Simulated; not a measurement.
Single-point calculation of CoO (part 1 of 3)

The run: single-point calculation of CoO (4 atoms in the cell). Method and program: DFT PBE+U, scalar-relativistic, plane waves, PAW, PAW set soft_1, Ueff = 3.32 eV on Co d, spin-polarised.

The structure derives from a Materials Project entry. Figures and captions count atoms from 1; the log counts them from 0 in places.

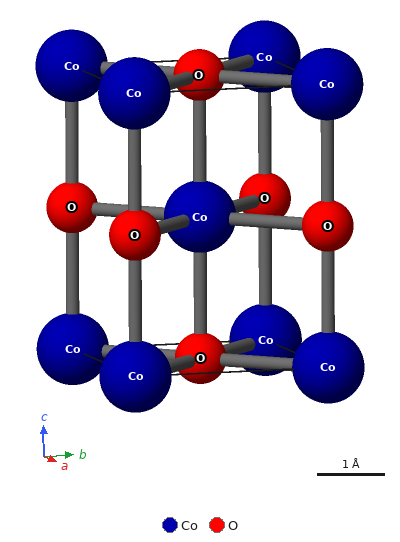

Fig. 1: The input geometry (ball-and-stick view of the cell of the calculation, seen slightly off an axis). Near neighbours in the crystal (not all of them lie inside the picture): Co has 6 O at 2.16 Å; O has 6 Co at 2.16 Å.

**Input file**
```yaml
crystal:
  lattice:
    - [-1.5368339247, -0.8872914801, -2.4730587386]
    - [-1.5368339247, 2.6618744403, 0.0]
    - [3.0736678494, 1.7745829602, -2.4730587386]
  atoms:
    - { symbol: Co, position: [0.5, 0.5, 0.5], spin: 2.88 }
    - { symbol: Co, position: [0.0, 0.0, 0.0], spin: 2.88 }
    - { symbol: O, position: [0.5, 0.5, 1.0], spin: 0.24 }
    - { symbol: O, position: [1.0, 0.0, 0.5], spin: 0.24 }
basis:
  ecutwfc: 520.0
kpoints:
  mp_grid: { grid: [10, 10, 6] }
hamiltonian:
  xc: pbe
  pseudopotentials: { kind: paw, paw: { folder: soft_1 } }
  hubbard: { sites: [{ species: Co, l: d, u_eff: 3.32 }] }
scf:
  occupations: { method: gaussian, width: 0.05 }
output:
  forces: true
  stress: true
  eigenvalues: true
  populations: true
  write_density: true
  write_potential: true
  elf: true
  volumetric_format: npy
magnetization:
  spin_polarized: true
```

Machine: 4 threads of Intel Xeon (Granite Rapids), 64 GiB of memory available, shared host.

Launch command:
```bash
dft run input.yaml --threads 4 --pin off --max-ram 8192MiB --backend cpu --events-out ev --progress --plain --runs-dir out
```

**Log**
```
Co: projections on atomic orbitals take those of the free atom [Ne] 3s2 3p6 3d7 4s2, of charge +0.00 (hamiltonian.pseudopotentials.projection_atoms); the dataset's partial waves leave at most 1.3e-6 of an orbital's norm unspanned inside its sphere
O: projections on atomic orbitals take those of the free atom [He] 2s2 2p4, of charge +0.00 (hamiltonian.pseudopotentials.projection_atoms); the dataset's partial waves leave at most 1.9e-8 of an orbital's norm unspanned inside its sphere
Engine: dft, x86_64-unknown-linux-gnu
Pseudopotentials: kind: paw
Pseudopotential: Co, paw, valence charge 17, recommended cutoff 420 eV (normal), [file]
Pseudopotential: O, paw, valence charge 6, recommended cutoff 420 eV (normal), [file]
Functional definition: PBE
  parameter kappa = 0.804
  parameter beta = 0.06672455060314922
  exchange = pbe_x(kappa = kappa, mu = beta*pi^2/3)
  correlation = pbe_c(beta = beta)
Crystal: 4 atoms, lattice volume = 40.468 Å³
Basis set: ecut = 520 eV, 1073 PW (Γ), exchange–correlation on 48×48×72 points (8 copies of the dense FFT grid, shifted against one another)
Bands: 32, of which v1, the nominal top of the filled ones, is band 23 counted from 1 (22 counted from 0)
Symmetry: 8 space group operations
Space group: R-3m (ITA 166), of the structure as read, at distance tolerance 3.4e-5 Å
Magnetic group: BNS 166.97 (UNI 1327), of the structure as read, at distance tolerance 3.4e-5 Å
k-points: 192 of 600
Non-local potential: Co, projectors of the file, l = 0: 3, l = 1: 2, l = 2: 3, l = 3: 1
Non-local potential: O, projectors of the file, l = 0: 2, l = 1: 2, l = 2: 1
PAW form: soft (Blöchl's): semilocal exchange-correlation on the pseudo side does not see the compensation charge
PAW one-centre angular grid: Co, 590 points (default); XC on 64 Gauss nodes
PAW one-centre angular grid: O, 110 points (default); XC on 64 Gauss nodes
Initial density: superposition of atomic densities (chi_scale 0.1, normalization cell, long waves kept (reshape's long-wave potential 0.00 eV rms))
Starting moments: Σ|m| = 6.24 μB on 4 of 4 sites
Initial wavefunctions: pseudopotential atomic-orbital guess
Functional: x = pbe(κ = 0.804, μ = 0.2195149727645171), c = pbe(β = 0.06672455060314922)
SCF iter   1: F=—  HF=-11384.643697 eV  |F-HF|=—  |Δ(HF+E_count)|=         —  Δρ=3.71e-1 (↑1.23e-1 ↓3.71e-1)  dr2=7.19e1  dr2_m=8.11e0  M=3.111 μB ∫|m|=3.111 μB  β_m=0.30  ethr=3.10e-3  ⟨swp⟩=5.6  Hψ=44132  notcnv=0
preconditioner: auto → Kerker (q_TF=auto, 2.787 Å⁻¹)  [metal: Δε(μ)=0.001 eV  Ē_g=12.749 eV  σ=0.050 eV  W_gap=0.01  n_scr=14 (ndim 8)  ℏωp=32.0 eV  f_vac=0.000  D(μ)=9.49/eV (n_scr^D=192)]
spin=Collinear: Kerker preconditioning applied to the charge; magnetization (m = ρ↑ − ρ↓) channel mixes plain (no charge-response kernel on spin).
SCF iter   2: F=—  HF=-11380.825408 eV  |F-HF|=—  |Δ(HF+E_count)|=    3.82e0  Δρ=1.11e-1 (↑5.75e-2 ↓1.11e-1)  dr2=4.07e0  dr2_m=1.36e0  M=6.000 μB ∫|m|=6.005 μB  β_m=0.30  ethr=3.10e-3  ⟨swp⟩=3.7  Hψ=30434  notcnv=0  defer=1193
SCF iter   3: F=—  HF=-11380.461213 eV  |F-HF|=—  |Δ(HF+E_count)|=   3.64e-1  Δρ=5.66e-2 (↑4.29e-2 ↓5.66e-2)  dr2=8.34e-1  dr2_m=6.28e-1  M=6.000 μB ∫|m|=6.004 μB  β_m=1.00  ethr=3.10e-3  ⟨swp⟩=3.1  Hψ=24342  notcnv=0  defer=1111
SCF iter   4: F=—  HF=-11380.929089 eV  |F-HF|=—  |Δ(HF+E_count)|=   4.68e-1  Δρ=7.53e-2 (↑3.22e-2 ↓7.53e-2)  dr2=2.85e0  dr2_m=3.69e-1  M=5.338 μB ∫|m|=5.355 μB  β_m=0.30  ethr=1.81e-3  ⟨swp⟩=2.9  Hψ=27087  notcnv=0  defer=1138
SCF iter   5: F=—  HF=-11380.802167 eV  |F-HF|=—  |Δ(HF+E_count)|=   1.27e-1  Δρ=2.00e-2 (↑8.36e-3 ↓2.00e-2)  dr2=9.53e-2  dr2_m=5.79e-2  M=6.000 μB ∫|m|=6.023 μB  β_m=1.00  ethr=1.81e-3  ⟨swp⟩=3.1  Hψ=23617  notcnv=0  defer=1137
SCF iter   6: F=—  HF=-11380.943912 eV  |F-HF|=—  |Δ(HF+E_count)|=   1.42e-1  Δρ=1.30e-2 (↑8.57e-3 ↓1.30e-2)  dr2=1.47e-1  dr2_m=2.02e-3  M=6.000 μB ∫|m|=6.033 μB  β_m=0.30  ethr=2.07e-4  ⟨swp⟩=2.1  Hψ=15535  notcnv=0  defer=1134
SCF iter   7: F=—  HF=-11381.031675 eV  |F-HF|=—  |Δ(HF+E_count)|=   8.78e-2  Δρ=4.51e-3 (↑2.70e-3 ↓4.51e-3)  dr2=1.72e-2  dr2_m=8.86e-4  M=5.999 μB ∫|m|=6.030 μB  β_m=0.30  ethr=2.07e-4  ⟨swp⟩=2.2  Hψ=16504  notcnv=0  defer=1134
Mixer restart at iter 7: flushing history
spin-set hold released at iteration 7 (site moments contracting): the magnetisation degrees of freedom join the quasi-Newton model from the next iteration; the mixer history was flushed
SCF iter   8: F=—  HF=-11381.088668 eV  |F-HF|=—  |Δ(HF+E_count)|=   5.70e-2  Δρ=7.46e-3 (↑1.21e-3 ↓7.46e-3)  dr2=6.33e-3  dr2_m=5.28e-3  M=5.987 μB ∫|m|=6.019 μB  β_m=0.65  ethr=3.73e-5  ⟨swp⟩=2.0  Hψ=22192  notcnv=0  defer=1128
SCF iter   9: F=—  HF=-11381.208330 eV  |F-HF|=—  |Δ(HF+E_count)|=   1.20e-1  Δρ=2.46e-2 (↑1.07e-3 ↓2.46e-2)  dr2=6.20e-2  dr2_m=5.56e-2  M=5.973 μB ∫|m|=6.005 μB  β_m=0.82  ethr=1.38e-5  ⟨swp⟩=2.0  Hψ=22667  notcnv=0  defer=1128  recentre
SCF iter  10: F=—  HF=-11381.187701 eV  |F-HF|=—  |Δ(HF+E_count)|=   2.06e-2  Δρ=2.23e-2 (↑2.40e-3 ↓2.23e-2)  dr2=7.10e-2  dr2_m=4.33e-2  M=5.996 μB ∫|m|=6.031 μB  β_m=0.91  ethr=1.38e-5  ⟨swp⟩=2.0  Hψ=24381  notcnv=0  defer=1130
SCF iter  11: F=—  HF=-11381.178135 eV  |F-HF|=—  |Δ(HF+E_count)|=   9.57e-3  Δρ=1.51e-2 (↑1.14e-3 ↓1.51e-2)  dr2=2.33e-2  dr2_m=2.11e-2  M=5.968 μB ∫|m|=6.006 μB  β_m=0.96  ethr=1.38e-5  ⟨swp⟩=2.0  Hψ=22752  notcnv=0  defer=1130
SCF iter  12: F=—  HF=-11381.260043 eV  |F-HF|=—  |Δ(HF+E_count)|=   8.19e-2  Δρ=1.94e-2 (↑8.04e-4 ↓1.94e-2)  dr2=4.03e-2  dr2_m=3.39e-2  M=5.974 μB ∫|m|=6.012 μB  β_m=0.21  ethr=1.38e-5  ⟨swp⟩=2.2  Hψ=21470  notcnv=0  defer=1130
SCF iter  13: F=—  HF=-11381.318204 eV  |F-HF|=—  |Δ(HF+E_count)|=   5.82e-2  Δρ=1.95e-2 (↑7.96e-4 ↓1.95e-2)  dr2=4.00e-2  dr2_m=3.41e-2  M=5.987 μB ∫|m|=6.024 μB  β_m=0.84  ethr=1.38e-5  ⟨swp⟩=2.0  Hψ=15918  notcnv=0  defer=1130
SCF iter  14: F=—  HF=-11381.153345 eV  |F-HF|=—  |Δ(HF+E_count)|=   1.65e-1  Δρ=7.50e-3 (↑1.55e-3 ↓7.50e-3)  dr2=5.71e-3  dr2_m=5.54e-3  M=5.959 μB ∫|m|=5.995 μB  β_m=0.98  ethr=1.38e-5  ⟨swp⟩=2.0  Hψ=22737  notcnv=0  defer=1129
SCF iter  15: F=—  HF=-11381.174278 eV  |F-HF|=—  |Δ(HF+E_count)|=   2.09e-2  Δρ=1.56e-2 (↑5.67e-4 ↓1.56e-2)  dr2=2.27e-2  dr2_m=2.27e-2  M=5.949 μB ∫|m|=5.985 μB  β_m=0.75  ethr=1.24e-5  ⟨swp⟩=2.5  Hψ=22324  notcnv=0  defer=1129  recentre
SCF iter  16: F=—  HF=-11381.148160 eV  |F-HF|=—  |Δ(HF+E_count)|=   2.61e-2  Δρ=2.67e-3 (↑6.53e-4 ↓2.67e-3)  dr2=7.49e-4  dr2_m=6.97e-4  M=5.948 μB ∫|m|=5.982 μB  β_m=0.76  ethr=1.24e-5  ⟨swp⟩=2.3  Hψ=18588  notcnv=0  defer=1129
SCF iter  17: F=—  HF=-11381.147745 eV  |F-HF|=—  |Δ(HF+E_count)|=   4.15e-4  Δρ=1.86e-3 (↑2.89e-4 ↓1.86e-3)  dr2=3.70e-4  dr2_m=3.29e-4  M=5.939 μB ∫|m|=5.973 μB  β_m=0.88  ethr=1.63e-6  ⟨swp⟩=1.6  Hψ=13661  notcnv=0  defer=1129
SCF iter  18: F=—  HF=-11381.147554 eV  |F-HF|=—  |Δ(HF+E_count)|=   1.91e-4  Δρ=1.41e-3 (↑1.51e-4 ↓1.41e-3)  dr2=1.75e-4  dr2_m=1.86e-4  M=5.940 μB ∫|m|=5.974 μB  β_m=0.94  ethr=8.05e-7  ⟨swp⟩=1.9  Hψ=13859  notcnv=0  defer=1129
SCF iter  19: F=—  HF=-11381.147290 eV  |F-HF|=—  |Δ(HF+E_count)|=   2.64e-4  Δρ=4.24e-4 (↑1.70e-5 ↓4.24e-4)  dr2=1.54e-5  dr2_m=1.67e-5  M=5.938 μB ∫|m|=5.972 μB  β_m=0.97  ethr=3.81e-7  ⟨swp⟩=2.0  Hψ=15867  notcnv=0  defer=1129
SCF iter  20: F=—  HF=-11381.147269 eV  |F-HF|=—  |Δ(HF+E_count)|=   2.09e-5  Δρ=1.54e-4 (↑1.18e-5 ↓1.54e-4)  dr2=2.77e-6  dr2_m=2.22e-6  M=5.938 μB ∫|m|=5.972 μB  β_m=0.98  ethr=3.35e-8  ⟨swp⟩=1.4  Hψ=13401  notcnv=0  defer=1129
SCF iter  21: F=—  HF=-11381.147268 eV  |F-HF|=—  |Δ(HF+E_count)|=   1.33e-6  Δρ=8.60e-5 (↑1.53e-5 ↓8.60e-5)  dr2=7.86e-7  dr2_m=7.06e-7  M=5.938 μB ∫|m|=5.972 μB  β_m=0.99  ethr=6.03e-9  ⟨swp⟩=1.1  Hψ=11182  notcnv=0  defer=1129
SCF iter  22: F=—  HF=-11381.147268 eV  |F-HF|=—  |Δ(HF+E_count)|=   1.06e-7  Δρ=7.26e-5 (↑4.73e-6 ↓7.26e-5)  dr2=5.33e-7  dr2_m=4.78e-7  M=5.938 μB ∫|m|=5.972 μB  β_m=0.96  ethr=1.71e-9  ⟨swp⟩=1.0  Hψ=11158  notcnv=0  defer=1129
SCF iter  23: F=—  HF=-11381.147268 eV  |F-HF|=—  |Δ(HF+E_count)|=   5.80e-8  Δρ=7.26e-5 (↑3.38e-6 ↓7.26e-5)  dr2=5.25e-7  dr2_m=4.79e-7  M=5.938 μB ∫|m|=5.972 μB  β_m=0.85  ethr=1.16e-9  ⟨swp⟩=1.0  Hψ=11158  notcnv=0  defer=1129
SCF iter  24: F=—  HF=-11381.147276 eV  |F-HF|=—  |Δ(HF+E_count)|=   8.06e-6  Δρ=3.06e-4 (↑1.03e-5 ↓3.06e-4)  dr2=9.50e-6  dr2_m=8.56e-6  M=5.938 μB ∫|m|=5.972 μB  β_m=0.56  ethr=1.14e-9  ⟨swp⟩=2.5  Hψ=19695  notcnv=0  defer=1129  recentre
SCF iter  25: F=—  HF=-11381.147267 eV  |F-HF|=—  |Δ(HF+E_count)|=   8.53e-6  Δρ=2.10e-5 (↑1.57e-6 ↓2.10e-5)  dr2=5.86e-8  dr2_m=4.01e-8  M=5.938 μB ∫|m|=5.972 μB  β_m=0.78  ethr=2.17e-10  ⟨swp⟩=11.2  Hψ=88574  notcnv=0
SCF iter  26: F=—  HF=-11381.147268 eV  |F-HF|=—  |Δ(HF+E_count)|=   1.44e-7  Δρ=3.73e-5 (↑2.68e-6 ↓3.73e-5)  dr2=1.54e-7  dr2_m=1.25e-7  M=5.938 μB ∫|m|=5.972 μB  β_m=0.62  ethr=1.27e-10  ⟨swp⟩=6.2  Hψ=59130  notcnv=0  recentre
SCF iter  27: F=—  HF=-11381.147268 eV  |F-HF|=—  |Δ(HF+E_count)|=   4.40e-8  Δρ=4.21e-5 (↑3.92e-6 ↓4.21e-5)  dr2=1.72e-7  dr2_m=1.65e-7  M=5.938 μB ∫|m|=5.972 μB  β_m=0.48  ethr=1.27e-10  ⟨swp⟩=2.3  Hψ=16712  notcnv=0
SCF iter  28: F=—  HF=-11381.147268 eV  |F-HF|=—  |Δ(HF+E_count)|=   9.09e-8  Δρ=4.63e-5 (↑5.86e-6 ↓4.63e-5)  dr2=2.14e-7  dr2_m=2.02e-7  M=5.938 μB ∫|m|=5.972 μB  β_m=0.41  ethr=1.27e-10  ⟨swp⟩=1.5  Hψ=13496  notcnv=0
SCF iter  29: F=—  HF=-11381.147268 eV  |F-HF|=—  |Δ(HF+E_count)|=   2.58e-7  Δρ=1.47e-5 (↑1.82e-6 ↓1.47e-5)  dr2=1.75e-8  dr2_m=2.07e-8  M=5.938 μB ∫|m|=5.972 μB  β_m=0.70  ethr=1.27e-10  ⟨swp⟩=5.5  Hψ=66107  notcnv=0
SCF iter  30: F=—  HF=-11381.147268 eV  |F-HF|=—  |Δ(HF+E_count)|=   3.31e-8  Δρ=1.97e-5 (↑2.88e-6 ↓1.97e-5)  dr2=4.54e-8  dr2_m=3.64e-8  M=5.938 μB ∫|m|=5.972 μB  β_m=0.68  ethr=3.81e-11  ⟨swp⟩=6.1  Hψ=58574  notcnv=0
SCF iter  31: F=—  HF=-11381.147268 eV  |F-HF|=—  |Δ(HF+E_count)|=   8.33e-9  Δρ=1.80e-5 (↑1.95e-6 ↓1.80e-5)  dr2=3.81e-8  dr2_m=2.97e-8  M=5.938 μB ∫|m|=5.972 μB  β_m=0.64  ethr=3.81e-11  ⟨swp⟩=5.6  Hψ=51371  notcnv=0
SCF iter  32: F=—  HF=-11381.147268 eV  |F-HF|=—  |Δ(HF+E_count)|=   8.12e-9  Δρ=2.03e-5 (↑9.72e-7 ↓2.03e-5)  dr2=4.03e-8  dr2_m=3.75e-8  M=5.938 μB ∫|m|=5.972 μB  β_m=0.57  ethr=3.81e-11  ⟨swp⟩=6.0  Hψ=55591  notcnv=0
SCF iter  33: F=-11381.147268 eV  HF=-11381.147268 eV  |F-HF|=5.67e-8  |Δ(HF+E_count)|=   2.96e-8  Δρ=1.07e-5 (↑2.17e-6 ↓1.07e-5)  dr2=1.66e-8  dr2_m=1.08e-8  M=5.938 μB ∫|m|=5.972 μB  ethr=3.81e-11  ⟨swp⟩=6.0  Hψ=58634  notcnv=0
SCF 1 converged in 33 iterations: F = -11381.147268 eV  dr2 = 1.66e-8
  greatest PAW one-centre occupation: 1.003 electrons in one spin orbital (limit 2), on the Co atom at site 1 (counted from 0), in its partial waves of l = 1
Following the negative reading down, search 1: the free energy F (with its fill's electron-count term) along its direction. At the converged state itself: F - F(close) = -7.276e-12 eV
  point 1 (+, 4.0e-4 eV away): F - F(close) = -5.663e-3 eV
  point 2 (+, 1.6e-3 eV away): F - F(close) = -2.263e-2 eV
  point 3 (+, 6.4e-3 eV away): F - F(close) = -8.456e-2 eV
  point 4 (+, 2.6e-2 eV away): F - F(close) = -2.421e-1 eV
  point 5 (+, 1.0e-1 eV away): F - F(close) = -3.881e-1 eV
  point 6 (+, 4.1e-1 eV away): F - F(close) = -5.723e-1 eV
  point 7 (+, 1.6e0 eV away): F - F(close) = -7.660e-1 eV
  point 8 (+, 6.6e0 eV away): F - F(close) = -3.324e-1 eV
  point 9 (-, 1.0e-1 eV away): F - F(close) = -3.962e-1 eV
  point 10 (-, 4.1e-1 eV away): F - F(close) = -6.332e-1 eV
  point 11 (-, 1.6e0 eV away): F - F(close) = -8.658e-1 eV
  point 12 (-, 6.6e0 eV away): F - F(close) = -6.497e-1 eV
Initial density: handed on by an earlier stage of this run
Starting moments: Σ|m| = 6.24 μB on 4 of 4 sites; this step starts from the density that it was given
Initial wavefunctions: those handed on with the density
```

Cost: the PBE+U single point behind this (4 atoms in its input) needed 95 s (wall time) on 4 threads of Intel Xeon 6975P-C (Granite Rapids). The machine was shared, and the program was a development build.
